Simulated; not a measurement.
**Simulated XPS, UPS and emission spectra of LaVSe2O**

What would valence photoemission of LaVSe2O look like, and what sets its shape?

Program: an electronic-structure code. Level of theory: DFT, PBEsol, plane-wave PAW, default files, scalar-relativistic. Results are calculated unless marked as measured.

**1. The starting structure**

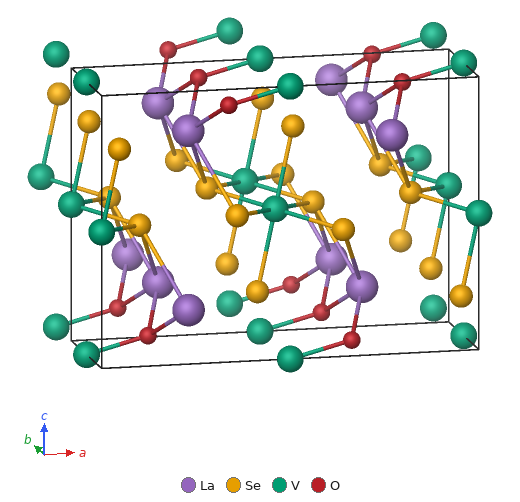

The cell as given, slightly off an axis (lanthanum purple, selenium orange, vanadium teal, oxygen red). 1×2×1 cells are drawn. This picture shows the conventional cell, with its axes. Bonds to atoms that aren't drawn are left out. Some periodic images of atoms are drawn too.

**2. The base run**

First the ground state, then the DOS by atom and shell, which the cross sections turn into spectra. The DOS is taken on a denser mesh than the density.

Contents of input.yaml:

```yaml
crystal:
  lattice:
    - [5.85595, -1.94285, 0.0]
    - [5.85595, 1.94285, 0.0]
    - [-0.0282260876, 0.0, 8.4362527806]
  atoms:
    - { symbol: La, position: [0.76968, 0.76968, 0.80207] }
    - { symbol: La, position: [0.23032, 0.23032, 0.19793] }
    - { symbol: Se, position: [0.35932, 0.35932, 0.53517] }
    - { symbol: Se, position: [0.64068, 0.64068, 0.46483] }
    - { symbol: Se, position: [0.04693, 0.04693, 0.80056] }
    - { symbol: Se, position: [0.95307, 0.95307, 0.19944] }
    - { symbol: V, position: [0.0, 0.0, 0.5], spin: 2.0 }
    - { symbol: V, position: [0.5, 0.5, 0.0], spin: 2.0 }
    - { symbol: O, position: [0.3371, 0.3371, 0.9418] }
    - { symbol: O, position: [0.6629, 0.6629, 0.0582] }
magnetization:
  spin_polarized: true
kpoints:
  mp_grid: { grid: [6, 6, 4] }
  band_path:
    path:
      - [[0.0, 0.0, 0.0], [-0.277519, 0.277519, 0.0]]
      - [[-0.722481, -0.277519, 0.0], [-0.5, -0.5, 0.0], [0.0, 0.0, 0.0], [-0.5, -0.5, 0.5], [-0.722609, -0.277391, 0.5]]
      - [[-0.277391, 0.277391, 0.5], [0.0, 0.0, 0.5], [0.0, 0.0, 0.0]]
      - [[-0.5, 0.0, 0.5], [0.0, 0.0, 0.0], [-0.5, 0.0, 0.0]]
    npoints: 10
scf:
  occupations: { method: fermi_dirac, width: 0.02 }
  n_extra_bands: 24
hamiltonian:
  xc: pbesol
  pseudopotentials: { kind: paw }
output:
  forces: true
  stress: true
  dos:
    projected: true
    de: 0.05
    e_range: [-30, 12]
    nscf_kmesh: { grid: [12, 12, 6] }
  fatbands: true
```

Command:

```
dft run input.yaml --threads 4 --pin off --max-ram 8192MiB --backend cpu --events-out ev --progress --plain --runs-dir out
```

Numbers of over 12 decimals in the logs are rounded to 6 here.

Log:

```text
La: projections on atomic orbitals take those of the free atom [Kr 4d10] 4f0 5s2 5p6 5d1 6s2, of charge +0.00 (hamiltonian.pseudopotentials.projection_atoms); the dataset's partial waves leave at most 1.9e-5 of an orbital's norm unspanned inside its sphere
scf.n_extra_bands = 24 over 62 filled bands (N_el = 124.0): the run solves 86 bands
Engine: dft, aarch64-unknown-linux-gnu
Pseudopotentials: kind: paw
Pseudopotential: La, paw, valence charge 11, recommended cutoff 420 eV (normal), La.paw
Pseudopotential: Se, paw, valence charge 16, recommended cutoff 420 eV (normal), Se.paw
Pseudopotential: V, paw, valence charge 13, recommended cutoff 420 eV (normal), V.paw
Pseudopotential: O, paw, valence charge 6, recommended cutoff 420 eV (normal), O.paw
Functional definition: PBEsol
  exchange = pbesol_x
  correlation = pbesol_c
Crystal: 10 atoms, lattice volume = 191.962 Å³
Basis set: ecut = 420 eV, 3781 PW (Γ), exchange–correlation on 90×90×120 points (8 copies of the dense FFT grid, shifted against one another)
Bands: 86, of which v1, the nominal top of the filled ones, is band 62 counted from 1 (61 counted from 0)
Symmetry: 4 space group operations
Space group: C2/m (ITA 12), of the structure as read, at distance tolerance 5.8e-5 Å
Magnetic group: BNS 12.58 (UNI 65), of the structure as read, at distance tolerance 5.8e-5 Å
k-points: 47 of 144
Non-local potential: La, projectors of the file, l = 0: 3, l = 1: 2, l = 2: 2, l = 3: 3
Non-local potential: Se, projectors of the file, l = 0: 2, l = 1: 2, l = 2: 3, l = 3: 1
Non-local potential: V, projectors of the file, l = 0: 3, l = 1: 2, l = 2: 3, l = 3: 1
Non-local potential: O, projectors of the file, l = 0: 2, l = 1: 2, l = 2: 1
PAW form: soft (Blöchl's): semilocal exchange-correlation on the pseudo side does not see the compensation charge
PAW frozen core: La, regenerated for the run's functional, and the local potential with it (the file was generated under x = pbe(κ = 0.804, μ = 0.219515), c = pbe(β = 0.066725))
PAW frozen core: Se, regenerated for the run's functional, and the local potential with it (the file was generated under x = pbe(κ = 0.804, μ = 0.219515), c = pbe(β = 0.066725))
PAW frozen core: V, regenerated for the run's functional, and the local potential with it (the file was generated under x = pbe(κ = 0.804, μ = 0.219515), c = pbe(β = 0.066725))
PAW frozen core: O, regenerated for the run's functional, and the local potential with it (the file was generated under x = pbe(κ = 0.804, μ = 0.219515), c = pbe(β = 0.066725))
PAW one-centre angular grid: La, 590 points (default); XC on 64 Gauss nodes
PAW one-centre angular grid: Se, 590 points (default); XC on 64 Gauss nodes
PAW one-centre angular grid: V, 590 points (default); XC on 64 Gauss nodes
PAW one-centre angular grid: O, 110 points (default); XC on 64 Gauss nodes
Initial density: superposition of atomic densities (chi_scale 0.1, normalization cell, long waves kept (reshape's long-wave potential 0.48 eV rms))
Starting moments: Σ|m| = 4 μB on 2 of 10 sites
Initial wavefunctions: pseudopotential atomic-orbital guess
Functional: x = pbesol(κ = 0.804, μ = 0.123457), c = pbesol(β = 0.046)
SCF iter   1: F=—  HF=-40928.912487 eV  |F-HF|=—  |Δ(HF+E_count)|=         —  Δρ=6.52e-2 (↑6.52e-2 ↓3.74e-2)  dr2=3.37e1  dr2_m=1.43e0  M=3.764 μB ∫|m|=4.243 μB  β_m=0.30  ethr=3.10e-3  ⟨swp⟩=5.6  Hψ=26304  notcnv=0  defer=118
Mixer restart at iter 1: flushing history
preconditioner: auto → Kerker (q_TF=auto, 2.537 Å⁻¹)  [metal: Δε(μ)=0.017 eV  Ē_g=9.335 eV  σ=0.020 eV  W_gap=0.21  n_scr=58 (ndim 8)  ℏωp=21.4 eV  f_vac=0.000  D(μ)=2.78/eV (n_scr^D=10)]
spin=Collinear: Kerker preconditioning applied to the charge; magnetization (m = ρ↑ − ρ↓) channel mixes plain (no charge-response kernel on spin).
SCF iter   2: F=—  HF=-40926.822022 eV  |F-HF|=—  |Δ(HF+E_count)|=    2.09e0  Δρ=3.27e-2 (↑3.27e-2 ↓1.63e-2)  dr2=1.29e1  dr2_m=4.32e-1  M=3.903 μB ∫|m|=4.318 μB  β_m=0.42  ethr=3.10e-3  ⟨swp⟩=2.9  Hψ=13328  notcnv=0  defer=1610
SCF iter   3: F=—  HF=-40926.002535 eV  |F-HF|=—  |Δ(HF+E_count)|=   8.19e-1  Δρ=1.35e-2 (↑1.35e-2 ↓9.74e-3)  dr2=3.84e0  dr2_m=5.87e-2  M=3.999 μB ∫|m|=4.449 μB  β_m=0.52  ethr=3.10e-3  ⟨swp⟩=3.2  Hψ=10616  notcnv=0  defer=1627
SCF iter   4: F=—  HF=-40925.694530 eV  |F-HF|=—  |Δ(HF+E_count)|=   3.08e-1  Δρ=1.09e-2 (↑1.09e-2 ↓6.04e-3)  dr2=9.62e-1  dr2_m=7.04e-2  M=4.018 μB ∫|m|=4.549 μB  β_m=0.74  ethr=3.10e-3  ⟨swp⟩=2.1  Hψ=9931  notcnv=0  defer=1707
SCF iter   5: F=—  HF=-40925.669922 eV  |F-HF|=—  |Δ(HF+E_count)|=   2.46e-2  Δρ=9.04e-3 (↑9.04e-3 ↓2.09e-3)  dr2=2.46e-1  dr2_m=3.85e-2  M=4.040 μB ∫|m|=4.633 μB  β_m=0.81  ethr=7.76e-4  ⟨swp⟩=3.0  Hψ=10840  notcnv=0  defer=1712
SCF iter   6: F=—  HF=-40925.649742 eV  |F-HF|=—  |Δ(HF+E_count)|=         —  Δρ=6.16e-3 (↑6.16e-3 ↓1.25e-3)  dr2=1.19e-1  dr2_m=1.86e-2  M=4.027 μB ∫|m|=4.605 μB  β_m=0.81  ethr=1.98e-4  ⟨swp⟩=3.4  Hψ=15247  notcnv=0  defer=1717
Mixer restart at iter 6: flushing history
SCF iter   7: F=—  HF=-40925.670235 eV  |F-HF|=—  |Δ(HF+E_count)|=   2.05e-2  Δρ=2.22e-3 (↑2.22e-3 ↓7.83e-4)  dr2=2.41e-2  dr2_m=2.03e-3  M=4.033 μB ∫|m|=4.614 μB  β_m=0.72  ethr=9.62e-5  ⟨swp⟩=3.1  Hψ=14428  notcnv=0  defer=1696
SCF iter   8: F=—  HF=-40925.665718 eV  |F-HF|=—  |Δ(HF+E_count)|=   4.52e-3  Δρ=1.19e-3 (↑1.19e-3 ↓4.46e-4)  dr2=2.62e-2  dr2_m=4.52e-4  M=4.036 μB ∫|m|=4.617 μB  β_m=0.84  ethr=1.95e-5  ⟨swp⟩=3.0  Hψ=13734  notcnv=0  defer=1669
[...]
SCF iter  19: F=—  HF=-40925.577186 eV  |F-HF|=—  |Δ(HF+E_count)|=         —  Δρ=4.76e-4 (↑4.14e-4 ↓4.76e-4)  dr2=6.81e-4  dr2_m=2.40e-4  M=0.154 μB ∫|m|=4.389 μB  ethr=2.37e-6  ⟨swp⟩=2.1  Hψ=14050  notcnv=0  defer=1697
Mixer restart at iter 19: flushing history
SCF iter  20: F=—  HF=-40925.664026 eV  |F-HF|=—  |Δ(HF+E_count)|=         —  Δρ=2.72e-5 (↑2.72e-5 ↓5.25e-6)  dr2=1.81e-6  dr2_m=2.87e-7  M=4.044 μB ∫|m|=4.628 μB  β_m=0.76  ethr=3.59e-9  ⟨swp⟩=5.0  Hψ=24170  notcnv=0  defer=1539
SCF iter  21: F=—  HF=-40925.664025 eV  |F-HF|=—  |Δ(HF+E_count)|=   4.54e-7  Δρ=2.70e-5 (↑2.70e-5 ↓4.07e-6)  dr2=1.85e-6  dr2_m=3.39e-7  M=4.044 μB ∫|m|=4.628 μB  β_m=0.62  ethr=1.46e-9  ⟨swp⟩=2.2  Hψ=13473  notcnv=0  defer=1540
SCF iter  22: F=—  HF=-40925.664026 eV  |F-HF|=—  |Δ(HF+E_count)|=   1.76e-7  Δρ=9.79e-6 (↑9.79e-6 ↓1.94e-6)  dr2=4.56e-7  dr2_m=4.34e-8  M=4.044 μB ∫|m|=4.628 μB  β_m=0.81  ethr=1.46e-9  ⟨swp⟩=2.0  Hψ=11082  notcnv=0  defer=1539
SCF iter  23: F=—  HF=-40925.664026 eV  |F-HF|=—  |Δ(HF+E_count)|=   4.70e-8  Δρ=5.35e-6 (↑5.35e-6 ↓1.10e-6)  dr2=2.23e-7  dr2_m=1.09e-8  M=4.044 μB ∫|m|=4.628 μB  β_m=0.89  ethr=3.67e-10  ⟨swp⟩=1.5  Hψ=8276  notcnv=0  defer=1539
SCF iter  24: F=—  HF=-40925.664026 eV  |F-HF|=—  |Δ(HF+E_count)|=   1.15e-8  Δρ=5.15e-6 (↑5.15e-6 ↓1.03e-6)  dr2=5.26e-8  dr2_m=1.39e-8  M=4.044 μB ∫|m|=4.628 μB  β_m=0.95  ethr=1.80e-10  ⟨swp⟩=2.0  Hψ=9151  notcnv=0  defer=1539
SCF iter  25: F=—  HF=-40925.664026 eV  |F-HF|=—  |Δ(HF+E_count)|=   6.57e-9  Δρ=2.59e-6 (↑2.59e-6 ↓8.17e-7)  dr2=1.97e-8  dr2_m=2.57e-9  M=4.044 μB ∫|m|=4.628 μB  β_m=0.89  ethr=4.24e-11  ⟨swp⟩=2.0  Hψ=11363  notcnv=0  defer=1539
SCF iter  26: F=—  HF=-40925.664026 eV  |F-HF|=—  |Δ(HF+E_count)|=  3.71e-10  Δρ=4.97e-6 (↑4.97e-6 ↓5.73e-7)  dr2=1.16e-7  dr2_m=9.99e-9  M=4.044 μB ∫|m|=4.628 μB  β_m=0.85  ethr=1.59e-11  ⟨swp⟩=2.0  Hψ=13940  notcnv=0  defer=1539
SCF iter  27: F=-40925.664026 eV  HF=-40925.664026 eV  |F-HF|=6.77e-8  |Δ(HF+E_count)|=  9.24e-10  Δρ=3.96e-6 (↑3.96e-6 ↓1.72e-7)  dr2=7.26e-8  dr2_m=6.50e-9  M=4.044 μB ∫|m|=4.628 μB  ethr=1.59e-11  ⟨swp⟩=5.6  Hψ=29936  notcnv=0
SCF 1 converged in 27 iterations: F = -40925.664026 eV  dr2 = 7.26e-8
  greatest PAW one-centre occupation: 1.000 electrons in one spin orbital (limit 2), on the Se atom at site 5 (counted from 0), in its partial waves of l = 2
NSCF: frozen V_eff on 94 k-points
NSCF: frozen V_eff on 242 k-points
SCF converged after 27 iterations
Magnetization: 4.0442 μB (64.0221 up, 59.9779 down)
Absolute magnetization: 4.6148 μB (∫|ρ↑−ρ↓|, with the PAW one-centre terms)
Spin contamination: 0.1075 ħ² per cell (⟨S²⟩ above its minimum at these occupations)
Per-site moments (μB) at R_I (Å): [(0.018336, 0.991847), (0.018336, 0.991847), (-0.054862, 1.058178), (-0.054862, 1.058178), (-0.041257, 1.069491), (-0.041257, 1.069491), (1.824971, 1.058178), (1.418466, 0.811983), (-0.00377829, 0.811983), (-0.00377829, 0.811983)]
Free energy (F): -40925.664026 eV
Harris-Foulkes:  -40925.664026 eV  (|F-HF|=6.77e-8)
Internal energy: -40925.647516 eV  (E = F + TS)
E sigma→0 (E₀):  -40925.655771 eV
Entropy (-TS):   -0.016510 eV (-1.651 meV/atom)
Fermi energy:    11.769157 eV
--- Per-component energies (eV) ---
  E_band       = -1782.463207
  E_kinetic    = 1878.031707
  E_local      = -13072.097646  (includes V_loc(G=0)·N_el)
  E_nonlocal   = -2162.812593
  E_hartree    = 6253.578670
  E_xc         = -1095.604686
  E_vxc        = -1204.854216  (∫ρ·V_xc dr)
  E_paw        = -20609.354576  (= ΣΔE_a)
  E_vpaw       = 272.108554  (= ΣTr[D̂ρ^β])
  E_aug_tail   = 0.002928  (compensation charges beyond the density's cutoff)
  E_ewald      = -12122.134074
  E_core_change = 4.742755  (= ΣΔE_core)
  E_smearing   = -0.016510  (= −TS)
  E_closure    = -0.000000  (closes the sum)
  Σ components = -40925.664026   (vs F -40925.664026, Δ=0.00e0)
--- Forces (eV/Å), atoms counted from 1 ---
  atom   1  La     0.06736761     0.00000000     0.11479591
  atom   2  La    -0.06736761     0.00000000    -0.11479591
  atom   3  Se     0.21796223     0.00000000     0.00636125
  atom   4  Se    -0.21796223     0.00000000    -0.00636125
  atom   5  Se    -0.12905674     0.00000000     0.03591918
  atom   6  Se     0.12905674     0.00000000    -0.03591918
  atom   7  V      0.00000000     0.00000000     0.00000000
  atom   8  V      0.00000000     0.00000000     0.00000000
  atom   9  O      0.04269539     0.00000000    -0.01665987
  atom  10  O     -0.04269539     0.00000000     0.01665987
  max |Σ_I F_I| component: 6.25e-17 eV/Å
--- Stress (GPa, compression-positive) ---
       -3.959708       0.000000       0.404365
        0.000000      -3.129800       0.000000
        0.404365       0.000000      -3.657011
  P = ⅓ Tr σ = -3.5822 GPa (-35.822 kbar)
--- Band table (eV; the first three rows and the last of 94) ---
  k-point 0 ↑: bands = [... 58 lower, 10.8905, 11.0028, 11.1749, 11.2799, 11.5953, 11.7674, 11.7703, 11.9196, ... 20 higher]
  k-point 1 ↑: bands = [... 58 lower, 10.6329, 10.7552, 11.2766, 11.5120, 11.5994, 11.7159, 11.8870, 12.0141, ... 20 higher]
  k-point 2 ↑: bands = [... 58 lower, 10.4006, 10.7229, 11.2708, 11.5988, 11.6892, 11.7060, 12.0014, 12.0117, ... 20 higher]
  k-point 46 ↓: bands = [... 58 lower, 9.9969, 10.3583, 12.3262, 12.3584, 13.3162, 13.3264, 13.3352, 13.4004, ... 20 higher]
```

The job ended after 2.8 min (4 threads of Arm Neoverse V2, shared host; peak memory 3.4 GiB; 11 min of CPU time).

Numbers from this step:

```yaml
free_energy: -40925.6640 eV
energy_at_zero_smearing: -40925.6558 eV
smearing_term_ts: 0.01651 eV
fermi_energy: 11.77 eV
magnetization: 4.044 μB
absolute_magnetization: 4.615 μB
symmetry_operations: 4
pressure: -3.582 GPa
zero_of_energy: Fermi level
share_of_occupied_states_in_no_projected_shell: 0.005 of the occupied states in the window
dos_at_the_fermi_level: 10.87 states/eV/cell
```

Electronic bands along the path, in eV, zero at the Fermi level; # counts the bands kept:

```
     point  up #22  up #23  up #24  up #25  down #18  down #19  down #20  down #21
         Γ   -0.17    0.00    0.01    0.15     -0.74      0.01      0.53      1.10
         C   -0.16   -0.04    0.05    0.10     -1.87     -1.32      1.02      1.32
jump to C2   -0.16   -0.04    0.05    0.10     -1.87     -1.32      1.02      1.32
        Y2   -0.60    0.05    0.11    0.20     -1.53     -1.01      0.21      0.77
         Γ   -0.17    0.00    0.01    0.15     -0.74      0.01      0.53      1.10
        M2   -0.15    0.07    0.12    0.14     -1.77     -1.41      0.56      0.59
         D   -0.16   -0.10   -0.01    0.02     -1.85     -1.33      0.91      1.28
jump to D2   -0.16   -0.10   -0.01    0.02     -1.85     -1.33      0.91      1.28
         A   -0.08   -0.06    0.24    0.25     -1.23      0.06      0.62      1.03
         Γ   -0.17    0.00    0.01    0.15     -0.74      0.01      0.53      1.10
jump to L2   -0.17   -0.16   -0.04    0.03     -1.77     -1.71      0.85      1.21
         Γ   -0.17    0.00    0.01    0.15     -0.74      0.01      0.53      1.10
        V2   -0.16   -0.14    0.08    0.12     -1.77     -1.70      1.09      1.20
```

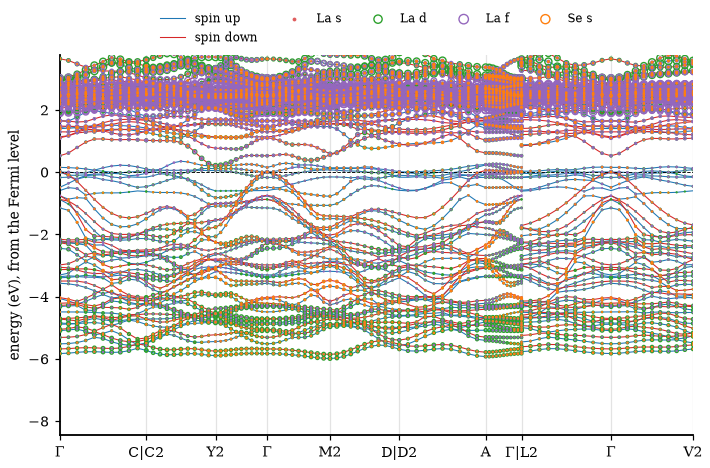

Electronic bands along the path; the two colours are the two spins; dots are coloured as in the legend, and their area grows with the weight.

The DOS has structure finer than the step of the table below, so its rows give means over 1 eV, whole bins alone (the curve runs from -21.0 to 2.58 eV). Peaks (eV: height): total -16.3: 21.0, -4.7: 13.0, -0.1: 11.2, 2.5: 75.2; Se 4p -4.1: 4.21, -3.0: 5.78, -2.4: 6.47, -2.0: 5.42; O 2p -5.7: 3.64, -4.7: 6.13, -4.3: 5.62; V 3d -2.9: 1.47, -0.6: 4.05, -0.1: 8.80, 1.7: 8.57; Se 4s -12.6: 7.54, -12.2: 4.60.

* holds the states left over by the projection beside any projected weight of its own. DOS against E, zero at the Fermi level; means over each step; 7 of 13 lines; values in states/eV/cell:

```csv
E (eV),total,Se 4p,O 2p,V 3d,Se 4s,La 5d,La 4f
-20,0.568,0.00371,0.00116,0.0135,0.00102,0.0309,0.00159
-19,3.43,0.0218,0.00693,0.0387,0.00781,0.212,0.0152
-18,0,0,0,0,0,0,0
-17,0.116,0.00137,0.00350,1.5e-4,0.00492,9.6e-4,0
-16,8.50,0.117,0.204,0.0150,0.173,0.0570,0.00342
-15,3.39,0.0326,0.0508,0.0186,0.0678,0.0617,0.00593
-14,0.136,7.6e-4,2.6e-4,0.00211,0.0866,0.00292,1.2e-4
-13,5.62,0.0472,0.00970,0.106,4.50,0.225,0.00747
-12,2.24,0.0252,0.00238,0.0622,1.94,0.0924,0.00529
-11,0,0,0,0,0,0,0
-10,0,0,0,0,0,0,0
-9,0,0,0,0,0,0,0
-8,0,0,0,0,0,0,0
-7,0,0,0,0,0,0,0
-6,2.01,0.437,0.985,0.124,0.0208,0.233,0.0191
-5,8.60,2.67,3.59,0.704,0.0612,0.920,0.0785
-4,8.21,3.35,2.92,0.741,0.0698,0.606,0.103
-3,8.59,5.20,1.21,1.23,0.0529,0.453,0.122
-2,6.54,4.48,0.481,0.792,0.0384,0.427,0.132
-1,2.91,1.45,0.0685,1.13,0.0188,0.0946,0.0511
0,5.19,0.669,0.227,3.88,0.0154,0.174,0.0955
1,4.96,0.339,0.104,3.45,0.0708,0.401,0.381
2,21.1,0.830,0.156,4.31,0.157,1.43,13.7
```

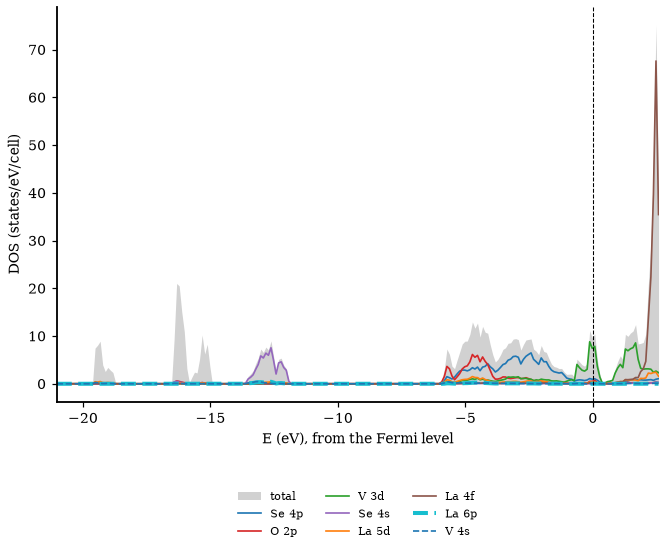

DOS, plotted against E.

Simulated valence spectra by photon energy, shown to 13 eV, since a deeper line would dwarf them at some energies; the 100 % can be that line's tail at the edge; this run's widths, added to any smearing of the DOS itself: Gaussian 0.15 eV, Lorentzian 0.1 eV plus 0.08 an eV of depth. The intensity by binding energy, zero at the Fermi level; values in % of the maximum within 13 eV:

```
binding energy (eV)  21.2 eV  150 eV  1486.7 eV  2150 eV  5414.7 eV
                  0     41.9    69.8       25.8     21.0       9.13
                  2     63.2    36.0       85.6     85.5       48.1
                  4     77.6    46.8       71.5     70.5       39.7
                  6     21.1    13.0       17.5     17.3       10.3
                  8     1.76    1.52       4.45     4.98       4.17
                 10    0.688    1.50       7.58     8.95       8.44
                 12        -    8.46       52.2     62.8       62.7
```

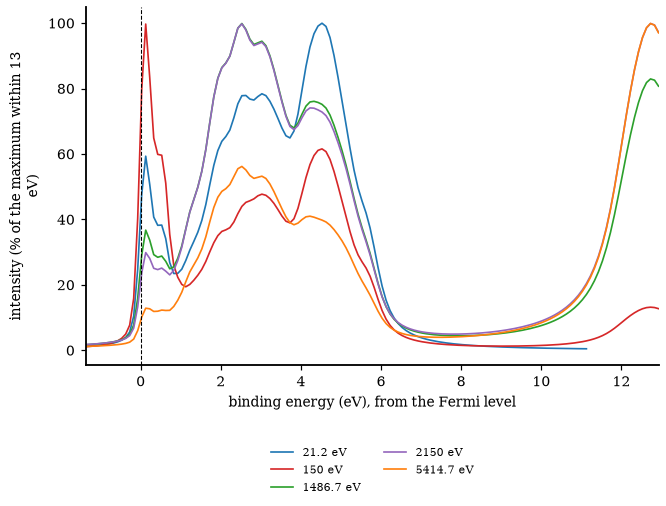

Intensity, plotted against binding energy.

(Part 1 of 4 ends here.)

[Logs are printed without paths, hosts, clocks, repeated set-up lines and the standing remarks that a program may print on its own settings, such as how far it seeks lower states.]

[Hosts, paths, dates, database ids (printed as entryN), source tags and the programs' standing remarks are cut or masked in the printed files.]

[Maps of the electrostatic potential energy from the program leave out the sawtooth potential of an applied field or a dipole correction, so their vacuum need not be flat; work functions include it.]

[Peak lists hold at most the 14 tallest peaks of each spectrum; further lines can be left out.]
